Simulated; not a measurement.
# C₅H₁₃N₃SiTi: one molecule under many settings

Aim: run C₅H₁₃N₃SiTi under a spread of inputs, and see what each costs and gives.

The runs use an electronic-structure code, Gaussian basis; the settings change from run to run.

### 1 The molecule

The structure was relaxed beforehand with PBE0-D4 in a triple-zeta def2 set.

SMILES `[NH2][Ti]1234([NH2])([NH2])[C@@H]5[C@H]1[C@H]2[C@]3([SiH3])[C@@H]54`, 23 atoms, charge 0, spin multiplicity 1.

Atoms are counted from 1 here; the program's logs count them from 0.

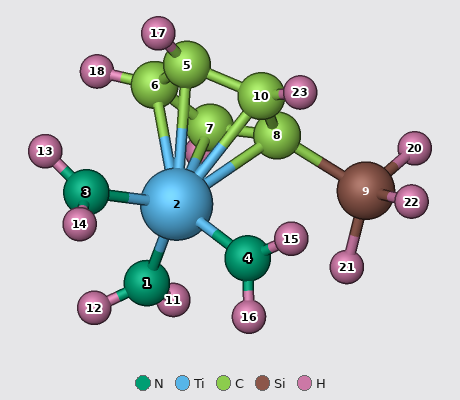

The structure; nitrogen teal, titanium blue, carbon green, silicon brown, hydrogen pink; atoms are numbered from 1 in the order of the file.

### 2 MP2/cc-pVTZ

This run has multiplicity 3.

in.yaml

```yaml
crystal:
  periodic: [false, false, false]
  atoms:
    - {symbol: N, position_ang: [-0.270335, -2.122747, 0.849519]}
    - {symbol: Ti, position_ang: [0.645110, -0.610578, 0.149297]}
    - {symbol: N, position_ang: [2.426739, -0.909730, 0.740602]}
    - {symbol: N, position_ang: [0.660882, -1.024466, -1.709501]}
    - {symbol: C, position_ang: [1.023009, 1.722882, 0.691539]}
    - {symbol: C, position_ang: [0.284991, 1.149639, 1.747031]}
    - {symbol: C, position_ang: [-0.967796, 0.755393, 1.235992]}
    - {symbol: C, position_ang: [-1.013681, 1.057358, -0.145671]}
    - {symbol: Si, position_ang: [-2.372165, 0.670617, -1.346909]}
    - {symbol: C, position_ang: [0.237553, 1.656785, -0.468658]}
    - {symbol: H, position_ang: [-1.264846, -2.276539, 0.929366]}
    - {symbol: H, position_ang: [0.231593, -2.834493, 1.359855]}
    - {symbol: H, position_ang: [2.925823, -0.486171, 1.507843]}
    - {symbol: H, position_ang: [3.070052, -1.430633, 0.160947]}
    - {symbol: H, position_ang: [0.746167, -0.419912, -2.512034]}
    - {symbol: H, position_ang: [0.447471, -1.965615, -2.006849]}
    - {symbol: H, position_ang: [2.034224, 2.095573, 0.751247]}
    - {symbol: H, position_ang: [0.625437, 1.011535, 2.763126]}
    - {symbol: H, position_ang: [-1.744623, 0.263537, 1.802040]}
    - {symbol: H, position_ang: [-3.517136, 1.607331, -1.169788]}
    - {symbol: H, position_ang: [-2.886542, -0.709272, -1.141345]}
    - {symbol: H, position_ang: [-1.861690, 0.817561, -2.733835]}
    - {symbol: H, position_ang: [0.539762, 1.981955, -1.453812]}
basis:
  gaussian: {orbitals: cc-pVTZ}
magnetization: {spin_polarized: true, initial_magnetization: 2}
hamiltonian: {xc: {name: HF}}
correlation: {method: mp2}
output: {forces: true}
```

Command:

```bash
dft run in.yaml --threads 4 --pin off --events-out ev --progress --plain --max-ram 66560MiB --backend cuda --devices 0, --max-vram 37GiB
```

What it wrote, shortened:

```text
Functional definition: HF
  name "HF"
  cite "Fock, Z. Phys. 61, 126 (1930) doi:10.1007/BF01340294"
  parent pbe
[...]
3136 factors; integrals over basis functions are off by at most 1.1e-3 eV
[...]
mean field -40756.03544188 eV, -1497.7566770561 hartree, gradient 5.9e-6 eV, S^2 2.015510; 20 other end points of the search recorded, 0 dependent functions left out
18 core orbitals not correlated: weight in the atoms' cores, before any rotation towards them, 1.000 or more for the frozen orbitals, at most 0.000 for the correlated occupied ones
reference -40756.03544188 eV, -1497.7566770561 hartree; 33, 31 occupied and 473, 475 virtual orbitals, 3136 factors
second order -53.87519597 eV of doubles, -0.00000000 eV of singles
[...]
Total energy: -40809.91063785 eV, -1499.7365539899 hartree
Atom 0 at    -0.270335    -2.122747     0.849519 Å, force    -2.671735    -3.779914     1.713364 eV/Å
Atom 1 at     0.645110    -0.610578     0.149297 Å, force     2.908276     5.909794    -2.201669 eV/Å
Atom 2 at     2.426739    -0.909730     0.740602 Å, force     0.332420    -0.302776     0.387008 eV/Å
Atom 3 at     0.660882    -1.024466    -1.709501 Å, force    -0.393169    -0.846303    -0.004362 eV/Å
Atom 4 at     1.023009     1.722882     0.691539 Å, force     0.310320     0.074116     0.254514 eV/Å
Atom 5 at     0.284991     1.149639     1.747031 Å, force     0.192976     0.100297     0.666542 eV/Å
[...]
Atom 7 at    -1.013681     1.057358    -0.145671 Å, force    -0.111932    -0.073086    -0.412468 eV/Å
Atom 8 at    -2.372165     0.670617    -1.346909 Å, force     0.028217     0.139886    -0.152513 eV/Å
Atom 9 at     0.237553     1.656785    -0.468658 Å, force    -0.134843     0.102166    -0.349501 eV/Å
Atom 10 at    -1.264846    -2.276539     0.929366 Å, force    -0.285995    -0.328524    -0.049952 eV/Å
Atom 11 at     0.231593    -2.834493     1.359855 Å, force     0.008096    -0.342392     0.150996 eV/Å
Atom 12 at     2.925823    -0.486171     1.507843 Å, force     0.138315    -0.011787     0.012533 eV/Å
Atom 13 at     3.070052    -1.430633     0.160947 Å, force     0.121616     0.015983     0.013777 eV/Å
Atom 14 at     0.746167    -0.419912    -2.512034 Å, force    -0.108365    -0.046062    -0.130630 eV/Å
Atom 15 at     0.447471    -1.965615    -2.006849 Å, force     0.109857    -0.197955    -0.533827 eV/Å
Atom 16 at     2.034224     2.095573     0.751247 Å, force    -0.057385    -0.019308     0.004033 eV/Å
Atom 17 at     0.625437     1.011535     2.763126 Å, force    -0.031789     0.080247    -0.011336 eV/Å
Atom 18 at    -1.744623     0.263537     1.802040 Å, force    -0.112721     0.108614     0.061721 eV/Å
Atom 19 at    -3.517136     1.607331    -1.169788 Å, force     0.038842    -0.108887    -0.016246 eV/Å
Atom 20 at    -2.886542    -0.709272    -1.141345 Å, force    -0.002404     0.020053     0.011010 eV/Å
Atom 21 at    -1.861690     0.817561    -2.733835 Å, force    -0.073378    -0.033645     0.102722 eV/Å
Atom 22 at     0.539762     1.981955    -1.453812 Å, force    -0.032394    -0.013541     0.039029 eV/Å
Dipole moment:    -0.153514    -0.753508     0.487081 e Å
```

It took 63 s on 1 × H100 (card shared with other runs) with 4 threads, shared host; peak host memory 3.3 GiB.

Largest force 6.945 eV/Å, dipole 4.37 D, ⟨S²⟩ 2.016.

### 3 rPW86-PBE/def2-SVP

Edit in.yaml of step 2 so:

```diff
@@ -27,6 +27,3 @@
 basis:
-  gaussian: {orbitals: cc-pVTZ}
-magnetization: {spin_polarized: true, initial_magnetization: 2}
-hamiltonian: {xc: {name: HF}}
-correlation: {method: mp2}
-output: {forces: true}
+  gaussian: {orbitals: def2-SVP}
+hamiltonian: {xc: {name: rPW86-PBE}}
```

Command:

```bash
dft run in.yaml --threads 4 --pin off --events-out ev --progress --plain --max-ram 66560MiB --backend cpu
```

What it wrote:

```text
Functional definition: rPW86-PBE
  name "rPW86-PBE"
  cite "Murray, Lee & Langreth, J. Chem. Theory Comput. 5, 2754 (2009) doi:10.1021/ct900365q"
  cite "Perdew, Burke & Ernzerhof, Phys. Rev. Lett. 77, 3865 (1996) doi:10.1103/PhysRevLett.77.3865"
  parent pbe
  exchange = rpw86_x
  correlation = pbe_c
2636 factors; their error is unknown
mean field evaluation 1: about -40855.2537 eV, gradient 1.3e2 eV
mean field evaluation 2: about -40401.2654 eV, gradient 4.4e2 eV
mean field evaluation 4: about -40814.4560 eV, gradient 2.2e2 eV
mean field evaluation 8: about -40894.8935 eV, gradient 3.9e-1 eV
mean field -40894.89381186 eV, -1502.8596280313 hartree, gradient 1.7e-5 eV, S^2 0.000000; 0 other end points of the search recorded, 0 dependent functions left out
reference -40894.89400166 eV, -1502.8596350063 hartree; 50, 50 occupied and 176, 176 virtual orbitals, 2636 factors
Total energy: -40894.89400166 eV, -1502.8596350063 hartree
```

Wall time 17 s (4 threads, shared host).

### 4 B3LYP5/aug-cc-pVDZ

Set apart from the defaults: multiplicity 3, relativity set to scalar.

Edit in.yaml of step 3 so:

```diff
@@ -27,3 +27,5 @@
 basis:
-  gaussian: {orbitals: def2-SVP}
-hamiltonian: {xc: {name: rPW86-PBE}}
+  gaussian: {orbitals: aug-cc-pVDZ}
+magnetization: {spin_polarized: true, initial_magnetization: 2}
+hamiltonian: {xc: {name: B3LYP5}, pseudopotentials: {relativity: scalar}}
+output: {forces: true}
```

Command:

```bash
dft run in.yaml --threads 4 --pin off --events-out ev --progress --plain --max-ram 66560MiB --backend cuda --devices 0, --max-vram 37GiB
```

What it wrote, shortened:

```text
Functional definition: B3LYP5
  name "B3LYP5"
  cite "Stephens, Devlin, Chabalowski & Frisch, J. Phys. Chem. 98, 11623 (1994) doi:10.1021/j100096a001"
  cite "Becke, Phys. Rev. A 38, 3098 (1988) doi:10.1103/PhysRevA.38.3098"
  cite "Lee, Yang & Parr, Phys. Rev. B 37, 785 (1988) doi:10.1103/PhysRevB.37.785"
  cite "Vosko, Wilk & Nusair, Can. J. Phys. 58, 1200 (1980) doi:10.1139/p80-159"
[...]
3853 factors; integrals over basis functions are off by at most 8.1e-4 eV
[...]
mean field -40971.20648317 eV, -1505.6640669754 hartree, gradient 2.4e-6 eV, S^2 2.012191; 16 other end points of the search recorded, 0 dependent functions left out
[...]
reference -40971.20700331 eV, -1505.6640860901 hartree; 51, 49 occupied and 336, 338 virtual orbitals, 3853 factors
Total energy: -40971.20700331 eV, -1505.6640860901 hartree
Relativity: scalar
[...]
Atom 13 at     3.070052    -1.430633     0.160947 Å, force     0.292589    -0.203406    -0.035115 eV/Å
Atom 14 at     0.746167    -0.419912    -2.512034 Å, force    -0.282257     0.174996    -0.413729 eV/Å
Atom 15 at     0.447471    -1.965615    -2.006849 Å, force     0.307225    -0.600639    -0.622998 eV/Å
Atom 16 at     2.034224     2.095573     0.751247 Å, force     0.220375     0.093181     0.016122 eV/Å
Atom 17 at     0.625437     1.011535     2.763126 Å, force     0.040232     0.032277     0.245914 eV/Å
Atom 18 at    -1.744623     0.263537     1.802040 Å, force    -0.266555    -0.006600     0.185150 eV/Å
Atom 19 at    -3.517136     1.607331    -1.169788 Å, force    -0.145642     0.059923    -0.005142 eV/Å
Atom 20 at    -2.886542    -0.709272    -1.141345 Å, force    -0.072083    -0.163796     0.002557 eV/Å
Atom 21 at    -1.861690     0.817561    -2.733835 Å, force     0.021770    -0.014520    -0.144089 eV/Å
Atom 22 at     0.539762     1.981955    -1.453812 Å, force     0.044023     0.126324    -0.212269 eV/Å
Dipole moment:     0.055102    -0.383134     0.096872 e Å
```

Wall time 56 s (1 × H100 (card shared with other runs) with 4 threads, shared host); peak host memory 1.3 GiB.

Largest force 4.755 eV/Å, dipole 1.92 D, ⟨S²⟩ 2.012.

### 5 wB97X/def2-mTZVP

Edit in.yaml of step 4 so:

```diff
@@ -27,5 +27,3 @@
 basis:
-  gaussian: {orbitals: aug-cc-pVDZ}
-magnetization: {spin_polarized: true, initial_magnetization: 2}
-hamiltonian: {xc: {name: B3LYP5}, pseudopotentials: {relativity: scalar}}
-output: {forces: true}
+  gaussian: {orbitals: def2-mTZVP}
+hamiltonian: {xc: {name: wB97X}}
```

Command:

```bash
dft run in.yaml --threads 4 --pin off --events-out ev --progress --plain --max-ram 66560MiB --backend cpu
```

What it wrote, shortened:

```text
Functional definition: wB97X
  name "wB97X"
  cite "Chai & Head-Gordon, J. Chem. Phys. 128, 084106 (2008) doi:10.1063/1.2834918"
  cite "Becke, J. Chem. Phys. 107, 8554 (1997) doi:10.1063/1.475007"
[...]
  # The coefficients of nought are those of the uniform gas.
[...]
      + exact_x_lr(omega)
[...]
      + integral(e_c_pw_opposite_spin*poly(b97_u_opposite, 1, cos1, cos2, cos3, cos4))
2520 factors; their error is unknown
649 factors; integrals over basis functions are off by at most 4.7e-6 eV
[...]
mean field -40862.26249732 eV, -1501.6604493401 hartree, gradient 2.2e-5 eV, S^2 0.000000; 0 other end points of the search recorded, 0 dependent functions left out
reference -40862.26244687 eV, -1501.6604474862 hartree; 50, 50 occupied and 196, 196 virtual orbitals, 2520 factors
Total energy: -40862.26244687 eV, -1501.6604474862 hartree
```

Run time: 27 s. Hardware: 4 threads, shared host; peak memory 1.4 GiB.

### 6 B3LYP/6-31G

This run has charge -1, multiplicity 2, D3(BJ) with three-body dispersion, high accuracy.

Edit in.yaml of step 5 so:

```diff
@@ -27,3 +27,7 @@
 basis:
-  gaussian: {orbitals: def2-mTZVP}
-hamiltonian: {xc: {name: wB97X}}
+  gaussian: {orbitals: 6-31G}
+total_charge: -1
+magnetization: {spin_polarized: true, initial_magnetization: 1}
+hamiltonian: {xc: {name: B3LYP}, dispersion: d3bjatm}
+accuracy: high
+output: {forces: true}
```

Launched as before.

What it wrote, shortened:

```text
Functional definition: B3LYP
  name "B3LYP"
  cite "Stephens, Devlin, Chabalowski & Frisch, J. Phys. Chem. 98, 11623 (1994) doi:10.1021/j100096a001"
  cite "Becke, Phys. Rev. A 38, 3098 (1988) doi:10.1103/PhysRevA.38.3098"
  cite "Lee, Yang & Parr, Phys. Rev. B 37, 785 (1988) doi:10.1103/PhysRevB.37.785"
  cite "Vosko, Wilk & Nusair, Can. J. Phys. 58, 1200 (1980) doi:10.1139/p80-159"
[...]
3953 factors; integrals over basis functions are off by at most 7.1e-9 eV
[...]
mean field -40857.15754532 eV, -1501.4728458145 hartree, gradient 2.2e-8 eV, S^2 0.754535; 9 other end points of the search recorded, 0 dependent functions left out
[...]
reference -40857.15760320 eV, -1501.4728479415 hartree; 51, 50 occupied and 89, 90 virtual orbitals, 3953 factors
Total energy: -40858.54352331 eV, -1501.5237795660 hartree
[...]
Atom 13 at     3.070052    -1.430633     0.160947 Å, force     0.464803    -0.586674    -0.223059 eV/Å
Atom 14 at     0.746167    -0.419912    -2.512034 Å, force     0.002931     0.293122    -0.333401 eV/Å
Atom 15 at     0.447471    -1.965615    -2.006849 Å, force     0.041802    -0.371085    -0.053160 eV/Å
Atom 16 at     2.034224     2.095573     0.751247 Å, force     0.032365    -0.015872     0.011862 eV/Å
Atom 17 at     0.625437     1.011535     2.763126 Å, force     0.021622     0.010390     0.042103 eV/Å
Atom 18 at    -1.744623     0.263537     1.802040 Å, force    -0.025185    -0.054010     0.002856 eV/Å
Atom 19 at    -3.517136     1.607331    -1.169788 Å, force    -0.571016     0.210254    -0.146228 eV/Å
Atom 20 at    -2.886542    -0.709272    -1.141345 Å, force    -0.318110    -0.306895    -0.019841 eV/Å
Atom 21 at    -1.861690     0.817561    -2.733835 Å, force    -0.049968     0.062345    -0.377678 eV/Å
Atom 22 at     0.539762     1.981955    -1.453812 Å, force     0.009829    -0.016656    -0.052940 eV/Å
Dipole moment:    -0.258520     0.357506     0.062351 e Å
```

Run time: 2.6 min. Hardware: 4 threads, shared host; peak memory 1.8 GiB.

Largest force 1.846 eV/Å, ⟨S²⟩ 0.755.

(Continued in part 2 of 2.)

Hardware used for the timed runs behind this: 4 threads (processor not recorded), plus one NVIDIA H100 GPU for 2 of the runs. Some GPUs were shared, and the program was a development build.
